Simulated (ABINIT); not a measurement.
## TePb (Fm-3m): G0W0 in ABINIT against the wavefunction cutoff in GW

Wanted: the cheapest wavefunction cutoff in GW that holds the gap of TePb (Fm-3m).

Method: PBE and many-body steps on it, plane waves, in ABINIT 10.8.3.

## 1. The starting structure

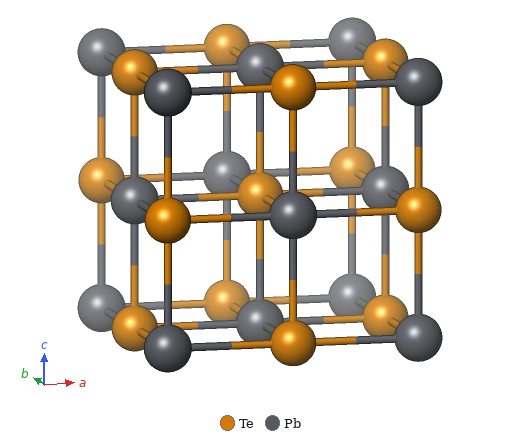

The cell as given, slightly off an axis (tellurium orange, lead dark grey). This picture shows the conventional cell, with its axes. Some periodic images of atoms are drawn too.

The cell and positions come from the Crystallography Open Database and are kept as given unless a step says otherwise. Spin-orbit coupling is left out unless a step names it.

## 2. Screening, 4×4×4 mesh, 124 bands, screening to 163.3 eV

This step: ABINIT 10.8.3; RPA screening on PBE, plane waves, norm-conserving pseudopotentials.

The RPA dielectric matrix is built and inverted for each q.

run.abi reads:

```
acell 3*1.0 Angstrom
rprim 
  -0.000000000000 3.231000000000 3.231000000000
  3.231000000000 0.000000000000 3.231000000000
  3.231000000000 3.231000000000 0.000000000000
ntypat 2
znucl 52 82
natom 2
typat 1 2
xred 
  0.500000000000 0.500000000000 0.500000000000
  0.000000000000 0.000000000000 0.000000000000
pp_dirpath "pseudos"
pseudos "Te.upf, Pb.upf"
ecut 34
ngkpt 4 4 4
nshiftk 1
shiftk 0 0 0
kptopt 1
chksymbreak 0
istwfk *1
occopt 1
irdwfk 1
optdriver 3
nband 124
ecuteps 6
inclvkb 2
awtr 1
symchi 1
ecutwfn 10.2
indata_prefix "in"
outdata_prefix "out"
tmpdata_prefix "tmp"
```

Launch:

```bash
> OMP_NUM_THREADS=1 mpirun -n 8 abinit run.abi > log
```

What it wrote:

```text
.Version 10.8.3 of ABINIT. v10.8.2 released Aug 2026.

 Symmetries : space group Fm -3 m (#225); Bravais cF (face-center cubic)
[... echo of the input left out ...]
== DATASET  1 ==================================================================
-   mpi_nproc: 8, omp_nthreads: 1 (-1 if OMP is not activated)

--- !DatasetInfo
iteration_state: {dtset: 1, }
dimensions: {natom: 2, nkpt: 8, mband: 124, nsppol: 1, nspinor: 1, nspden: 1, mpw: 725, }
cutoff_energies: {ecut:  10.2, pawecutdg:  -1.0, }
electrons: {nelect:   3.00000000E+01, charge:   0.00000000E+00, occopt:   1.00000000E+00, tsmear:   1.00000000E-02, }

 SCREENING: Calculation of the susceptibility and dielectric matrices

 Based on a program developped by R.W. Godby, V. Olevano, G. Onida, and L. Reining.
 Incorporated in ABINIT by V. Olevano, G.-M. Rignanese, and M. Torrent.
.Using double precision arithmetic ; gwpc =  8

[... cell and pseudopotentials left out ...]
--------------------------------------------------------------------------------

 ==== K-mesh for the wavefunctions ====
 Number of points in the irreducible wedge :     8
[... list of points left out ...]
 Together with 48 symmetry operations and time-reversal symmetry
 yields    64 points in the full Brillouin Zone.

 ==== Q-mesh for the screening function ====
 Number of points in the irreducible wedge :     8
[... list of points left out ...]
 Together with 48 symmetry operations and time-reversal symmetry
 yields    64 points in the full Brillouin Zone.

 setmesh: FFT mesh size selected  =    24x   24x   24
          total number of points  =        13824

 vcoul_init : cutoff-mode = AUXILIARY_FUNCTION
 q-points for optical limit:   1
     1)      0.000010    0.000020    0.000030

- screening: taking advantage of time-reversal symmetry
- Maximum band index for partially occupied states nbvw = 15
- Remaining bands to be divided among processors   nbcw = 109
- Number of bands treated by each node ~13

 Number of electrons calculated from density =   28.7221; Expected =   30.0000
 average of density, n =  0.063093
 r_s =    1.5583
 omega_plasma =   24.2295 [eV]

 calculating chi0 at frequencies [eV] :
  1    0.000000E+00    0.000000E+00
  2    0.000000E+00    2.422955E+01

--------------------------------------------------------------------------------
  q-point number  1        q = ( 0.000000, 0.000000, 0.000000) [r.l.u.]
--------------------------------------------------------------------------------
[... chi0 elements left out ...]
 For q-point:  0.000010 0.000020 0.000030
  dielectric constant =  38.6568
  dielectric constant without local fields =  41.7301

  Average fulfillment of the sum rule on Im[epsilon] for q-point    1 :     88.84  [%]
[... wings left out ...]
  q-point number  2        q = ( 0.250000, 0.000000, 0.000000) [r.l.u.]
--------------------------------------------------------------------------------
[... chi0 elements left out ...]
  Average fulfillment of the sum rule on Im[epsilon] for q-point    2 :    143.11  [%]

 [... 6 further q-points ...]
```

Elapsed: 19 s, on 8 MPI ranks of Intel Xeon Platinum 8488C (Sapphire Rapids), shared host; peak memory 1 GiB.

Numbers from this step:

```yaml
eps_infinity_with_local_fields_on_this_mesh_along_the_program_s_q_direction: 38.66
the_same_without_local_fields: 41.73
plasma_frequency: 24.23 eV
plane_waves_in_the_screening_matrix: 331
```

Local fields lower ε∞ by 7 %.

## 3. 10.2 Ha

This step: G0W0 on PBE, plane waves, norm-conserving pseudopotentials.

run.abi, as its differences from that of step 2:

```diff
@@ -23,8 +23,17 @@
 irdwfk 1
-optdriver 3
+optdriver 4
 nband 124
+gwcalctyp 0
+ecutsigx 10.2
+symsigma 1
+nkptgw 2
+kptgw 
+  0.5000000000 0.0000000000 0.0000000000
+  0.0000000000 0.0000000000 0.0000000000
+bdgw 
+  13 18
+  13 18
 ecuteps 6
-inclvkb 2
-awtr 1
-symchi 1
+irdscr 1
+ppmodel 1
 ecutwfn 10.2
```

What it wrote:

```text
.Version 10.8.3 of ABINIT. v10.8.2 released Aug 2026.

 Symmetries : space group Fm -3 m (#225); Bravais cF (face-center cubic)
[... echo of the input left out ...]
== DATASET  1 ==================================================================
-   mpi_nproc: 8, omp_nthreads: 1 (-1 if OMP is not activated)

--- !DatasetInfo
iteration_state: {dtset: 1, }
dimensions: {natom: 2, nkpt: 8, mband: 124, nsppol: 1, nspinor: 1, nspden: 1, mpw: 725, }
cutoff_energies: {ecut:  10.2, pawecutdg:  -1.0, }
electrons: {nelect:   3.00000000E+01, charge:   0.00000000E+00, occopt:   1.00000000E+00, tsmear:   1.00000000E-02, }

 SIGMA: Calculation of the GW corrections

 Based on a program developped by R.W. Godby, V. Olevano, G. Onida, and L. Reining.
 Incorporated in ABINIT by V. Olevano, G.-M. Rignanese, and M. Torrent.
.Using double precision arithmetic ; gwpc =  8

[... cell and pseudopotentials left out ...]
--------------------------------------------------------------------------------

 ==== K-mesh for the wavefunctions ====
 Number of points in the irreducible wedge :     8
[... list of points left out ...]
 Together with 48 symmetry operations and time-reversal symmetry
 yields    64 points in the full Brillouin Zone.

 ==== Q-mesh for screening function ====
 Number of points in the irreducible wedge :     8
[... list of points left out ...]
 Together with 48 symmetry operations and time-reversal symmetry
 yields    64 points in the full Brillouin Zone.

 vcoul_init : cutoff-mode = AUXILIARY_FUNCTION
 q-points for optical limit:   1
     1)      0.000010    0.000020    0.000030
 setmesh: FFT mesh size selected  =    25x   25x   25
          total number of points  =        15625

 Number of electrons calculated from density =   28.7221; Expected =   30.0000
 average of density, n =  0.063093
 r_s =    1.5583
 omega_plasma =   24.2295 [eV]

 === KS Band Gaps ===
  >>>> For spin  1
   Minimum direct gap =   0.7358 [eV], located at k-point      :   0.5000  0.0000  0.0000
   Fundamental gap    =   0.7358 [eV], Top of valence bands at :   0.5000  0.0000  0.0000
                                       Bottom of conduction at :   0.5000  0.0000  0.0000
 SIGMA fundamental parameters:
 PLASMON POLE MODEL  1
 number of plane-waves for SigmaX                  725
 number of plane-waves for SigmaC and W            331
 number of plane-waves for wavefunctions           725
 number of bands                                   124
 number of independent spin polarizations            1
 number of spinorial components                      1
 number of k-points in IBZ                           8
 number of q-points in IBZ                           8
 number of symmetry operations                      48
 number of k-points in BZ                           64
 number of q-points in BZ                           64
 number of frequencies for dSigma/dE                 9
 frequency step for dSigma/dE [eV]                0.25
 number of omega for Sigma on real axis              0
 max omega for Sigma on real axis  [eV]           0.00
 zcut for avoiding poles [eV]                     0.10

 EPSILON^-1 parameters (SCR file):
 dimension of the eps^-1 matrix on file            331
 dimension of the eps^-1 matrix used               331
 number of plane-waves for wavefunctions           725
 number of bands                                   124
 number of q-points in IBZ                           8
 number of frequencies                               2
 number of real frequencies                          1
 number of imag frequencies                          1

 matrix elements of self-energy operator (all in [eV])

 Perturbative Calculation

--- !SelfEnergy_ee
iteration_state: {dtset: 1, }
kpoint     : [   0.500,    0.000,    0.000, ]
spin       : 1
KS_gap     :    0.736
QP_gap     :    1.121
Delta_QP_KS:    0.386
data: !SigmaeeData |
     Band     E0 <VxcDFT>   SigX SigC(E0)      Z dSigC/dE  Sig(E)    E-E0       E
       13   3.289 -11.891 -14.372   1.617   0.783  -0.276 -12.568  -0.676   2.613
       14   3.289 -11.891 -14.372   1.617   0.783  -0.276 -12.568  -0.676   2.613
       15   4.179 -12.227 -13.833   0.770   0.792  -0.263 -12.888  -0.661   3.518
       16   4.915  -9.857  -7.166  -3.035   0.802  -0.247 -10.132  -0.276   4.639
       17   5.451  -9.958  -7.458  -2.898   0.799  -0.251 -10.276  -0.318   5.132
       18   5.451  -9.958  -7.458  -2.898   0.799  -0.251 -10.276  -0.318   5.132

--- !SelfEnergy_ee
iteration_state: {dtset: 1, }
kpoint     : [   0.000,    0.000,    0.000, ]
spin       : 1
KS_gap     :    5.441
QP_gap     :    5.874
Delta_QP_KS:    0.433
data: !SigmaeeData |
     Band     E0 <VxcDFT>   SigX SigC(E0)      Z dSigC/dE  Sig(E)    E-E0       E
[...]
16   8.279 -10.851  -7.383  -3.946   0.783  -0.278 -11.226  -0.375   7.905
       17   8.279 -10.851  -7.383  -3.946   0.783  -0.278 -11.226  -0.375   7.905
       18   8.279 -10.851  -7.383  -3.946   0.783  -0.278 -11.226  -0.375   7.905

== END DATASET(S) ==============================================================
================================================================================

 -outvars: echo values of variables after computation  --------
           etotal      0.0000000000E+00
            nband         124
             nkpt           8
          spgroup         225
 [... the other variables as echoed above ...]

 Calculation completed.
```

Run time: 12 s. Hardware: 8 MPI ranks; peak memory 1.3 GiB; 92 s of CPU time.

This step gave:

```
G0W0 gap on the points computed              : 1.121 eV
starting gap on the mesh                     : 0.7358 eV
k of the valence top                         : 0.5, 0, 0
k of the conduction bottom                   : 0.5, 0, 0
Z at the valence top                         : 0.792
Z at the conduction bottom                   : 0.802
least direct G0W0 gap on the computed points : 1.121 eV
```

## 4. Screening, 4×4×4 mesh, 124 bands, screening to 163.3 eV

This step: RPA screening on PBE, plane waves, norm-conserving pseudopotentials.

run.abi, as its differences from that of step 3:

```diff
@@ -23,18 +23,9 @@
 irdwfk 1
-optdriver 4
+optdriver 3
 nband 124
-gwcalctyp 0
-ecutsigx 10.2
-symsigma 1
-nkptgw 2
-kptgw 
-  0.5000000000 0.0000000000 0.0000000000
-  0.0000000000 0.0000000000 0.0000000000
-bdgw 
-  13 18
-  13 18
 ecuteps 6
-irdscr 1
-ppmodel 1
-ecutwfn 10.2
+inclvkb 2
+awtr 1
+symchi 1
+ecutwfn 17
 indata_prefix "in"
```

What it wrote:

```text
.Version 10.8.3 of ABINIT. v10.8.2 released Aug 2026.

 Symmetries : space group Fm -3 m (#225); Bravais cF (face-center cubic)
[... echo of the input left out ...]
== DATASET  1 ==================================================================
-   mpi_nproc: 8, omp_nthreads: 1 (-1 if OMP is not activated)

--- !DatasetInfo
iteration_state: {dtset: 1, }
dimensions: {natom: 2, nkpt: 8, mband: 124, nsppol: 1, nspinor: 1, nspden: 1, mpw: 1540, }
cutoff_energies: {ecut:  17.0, pawecutdg:  -1.0, }
electrons: {nelect:   3.00000000E+01, charge:   0.00000000E+00, occopt:   1.00000000E+00, tsmear:   1.00000000E-02, }

 SCREENING: Calculation of the susceptibility and dielectric matrices

 Based on a program developped by R.W. Godby, V. Olevano, G. Onida, and L. Reining.
 Incorporated in ABINIT by V. Olevano, G.-M. Rignanese, and M. Torrent.
.Using double precision arithmetic ; gwpc =  8

[... cell and pseudopotentials left out ...]
--------------------------------------------------------------------------------

 ==== K-mesh for the wavefunctions ====
 Number of points in the irreducible wedge :     8
[... list of points left out ...]
 Together with 48 symmetry operations and time-reversal symmetry
 yields    64 points in the full Brillouin Zone.

 ==== Q-mesh for the screening function ====
 Number of points in the irreducible wedge :     8
[... list of points left out ...]
 Together with 48 symmetry operations and time-reversal symmetry
 yields    64 points in the full Brillouin Zone.

 setmesh: FFT mesh size selected  =    25x   25x   25
          total number of points  =        15625

 vcoul_init : cutoff-mode = AUXILIARY_FUNCTION
 q-points for optical limit:   1
     1)      0.000010    0.000020    0.000030

- screening: taking advantage of time-reversal symmetry
- Maximum band index for partially occupied states nbvw = 15
- Remaining bands to be divided among processors   nbcw = 109
- Number of bands treated by each node ~13

 Number of electrons calculated from density =   29.8851; Expected =   30.0000
 average of density, n =  0.065647
 r_s =    1.5378
 omega_plasma =   24.7152 [eV]

 calculating chi0 at frequencies [eV] :
  1    0.000000E+00    0.000000E+00
  2    0.000000E+00    2.471522E+01

--------------------------------------------------------------------------------
  q-point number  1        q = ( 0.000000, 0.000000, 0.000000) [r.l.u.]
--------------------------------------------------------------------------------
[... chi0 elements left out ...]
 For q-point:  0.000010 0.000020 0.000030
  dielectric constant =  38.7109
  dielectric constant without local fields =  41.7907

  Average fulfillment of the sum rule on Im[epsilon] for q-point    1 :     86.88  [%]
[... wings left out ...]
  q-point number  2        q = ( 0.250000, 0.000000, 0.000000) [r.l.u.]
--------------------------------------------------------------------------------
[... chi0 elements left out ...]
  Average fulfillment of the sum rule on Im[epsilon] for q-point    2 :    114.45  [%]

 [... 6 further q-points ...]
```

Run time: 16 s. Hardware: 8 MPI ranks; peak memory 1.1 GiB; 2.1 min of CPU time.

This step gave:

* ε∞ with local fields, on this mesh, along the program's q direction: 38.71
* the same without local fields: 41.79
* plasma frequency: 24.72 eV
* plane waves in the screening matrix: 331

## 5. 17 Ha

The self-energy is evaluated for the states that the input lists, and the levels follow from it, in one-shot runs by the linearised quasiparticle equation.

This step: G0W0 on PBE, plane waves, norm-conserving pseudopotentials.

run.abi, as its differences from that of step 4:

```diff
@@ -23,8 +23,17 @@
 irdwfk 1
-optdriver 3
+optdriver 4
 nband 124
+gwcalctyp 0
+ecutsigx 17
+symsigma 1
+nkptgw 2
+kptgw 
+  0.5000000000 0.0000000000 0.0000000000
+  0.0000000000 0.0000000000 0.0000000000
+bdgw 
+  13 18
+  13 18
 ecuteps 6
-inclvkb 2
-awtr 1
-symchi 1
+irdscr 1
+ppmodel 1
 ecutwfn 17
```

What it wrote:

```text
.Version 10.8.3 of ABINIT. v10.8.2 released Aug 2026.

 Symmetries : space group Fm -3 m (#225); Bravais cF (face-center cubic)
[... echo of the input left out ...]
== DATASET  1 ==================================================================
-   mpi_nproc: 8, omp_nthreads: 1 (-1 if OMP is not activated)

--- !DatasetInfo
iteration_state: {dtset: 1, }
dimensions: {natom: 2, nkpt: 8, mband: 124, nsppol: 1, nspinor: 1, nspden: 1, mpw: 1540, }
cutoff_energies: {ecut:  17.0, pawecutdg:  -1.0, }
electrons: {nelect:   3.00000000E+01, charge:   0.00000000E+00, occopt:   1.00000000E+00, tsmear:   1.00000000E-02, }

 SIGMA: Calculation of the GW corrections

 Based on a program developped by R.W. Godby, V. Olevano, G. Onida, and L. Reining.
 Incorporated in ABINIT by V. Olevano, G.-M. Rignanese, and M. Torrent.
.Using double precision arithmetic ; gwpc =  8

[... cell and pseudopotentials left out ...]
--------------------------------------------------------------------------------

 ==== K-mesh for the wavefunctions ====
 Number of points in the irreducible wedge :     8
[... list of points left out ...]
 Together with 48 symmetry operations and time-reversal symmetry
 yields    64 points in the full Brillouin Zone.

 ==== Q-mesh for screening function ====
 Number of points in the irreducible wedge :     8
[... list of points left out ...]
 Together with 48 symmetry operations and time-reversal symmetry
 yields    64 points in the full Brillouin Zone.

 vcoul_init : cutoff-mode = AUXILIARY_FUNCTION
 q-points for optical limit:   1
     1)      0.000010    0.000020    0.000030
 setmesh: FFT mesh size selected  =    36x   36x   36
          total number of points  =        46656

 Number of electrons calculated from density =   29.8851; Expected =   30.0000
[...]
number of omega for Sigma on real axis              0
 max omega for Sigma on real axis  [eV]           0.00
 zcut for avoiding poles [eV]                     0.10

 EPSILON^-1 parameters (SCR file):
 dimension of the eps^-1 matrix on file            331
 dimension of the eps^-1 matrix used               331
 number of plane-waves for wavefunctions          1471
 number of bands                                   124
 number of q-points in IBZ                           8
 number of frequencies                               2
 number of real frequencies                          1
 number of imag frequencies                          1

 matrix elements of self-energy operator (all in [eV])

 Perturbative Calculation

--- !SelfEnergy_ee
iteration_state: {dtset: 1, }
kpoint     : [   0.500,    0.000,    0.000, ]
spin       : 1
KS_gap     :    0.736
QP_gap     :    1.088
Delta_QP_KS:    0.352
data: !SigmaeeData |
     Band     E0 <VxcDFT>   SigX SigC(E0)      Z dSigC/dE  Sig(E)    E-E0       E
       13   3.289 -11.787 -14.353   1.598   0.783  -0.276 -12.545  -0.758   2.532
       14   3.289 -11.787 -14.353   1.598   0.783  -0.276 -12.545  -0.758   2.532
       15   4.179 -12.148 -13.777   0.756   0.792  -0.263 -12.839  -0.692   3.487
[...]
--- !SelfEnergy_ee
iteration_state: {dtset: 1, }
kpoint     : [   0.000,    0.000,    0.000, ]
spin       : 1
KS_gap     :    5.441
QP_gap     :    5.912
Delta_QP_KS:    0.471
data: !SigmaeeData |
     Band     E0 <VxcDFT>   SigX SigC(E0)      Z dSigC/dE  Sig(E)    E-E0       E
[...]
17   8.279 -10.801  -7.344  -3.967   0.783  -0.278 -11.200  -0.399   7.880
       18   8.279 -10.801  -7.344  -3.967   0.783  -0.278 -11.200  -0.399   7.880

== END DATASET(S) ==============================================================
================================================================================

 -outvars: echo values of variables after computation  --------
           etotal      0.0000000000E+00
            nband         124
             nkpt           8
          spgroup         225
 [... the other variables as echoed above ...]

 Calculation completed.
```

The job ended after 11 s (8 MPI ranks; peak memory 1.4 GiB; 90 s of CPU time).

This step gave:

| Quantity | Value |
| --- | --- |
| G0W0 gap on the points computed | 1.088 eV |
| starting gap on the mesh | 0.7358 eV |
| k of the valence top | 0.5, 0, 0 |
| k of the conduction bottom | 0.5, 0, 0 |
| Z at the valence top | 0.792 |
| Z at the conduction bottom | 0.801 |
| least direct G0W0 gap on the computed points | 1.088 eV |

The gap on the mesh goes from 0.74 eV to 1.09 eV, a correction of +0.35 eV.

(Part 1 of 2 ends here.)

[Paths, hosts, dates, memory and timing lines, banners, echoed tables and standing remarks are left out of the program output.]

[Logs are printed without paths, hosts, clocks, repeated set-up lines and the standing remarks that a program may print on its own settings, such as how far it seeks lower states.]

[Runs of the session that timed out or met a known fault of the program may be left out.]

[Hosts, paths, dates, database ids (printed as entryN), source tags and the programs' standing remarks are cut or masked in the printed files.]

[G0W0 gaps are taken among the corrected bands and points alone; a level outside them can change the order at an edge.]

[Where the unnamed code stands beside ABINIT at settings called matched, ABINIT's density can come from a denser mesh and the files from another edition; pairs whose starting gaps differed by over 0.03 eV were left out, so agreement reads better than it is.]
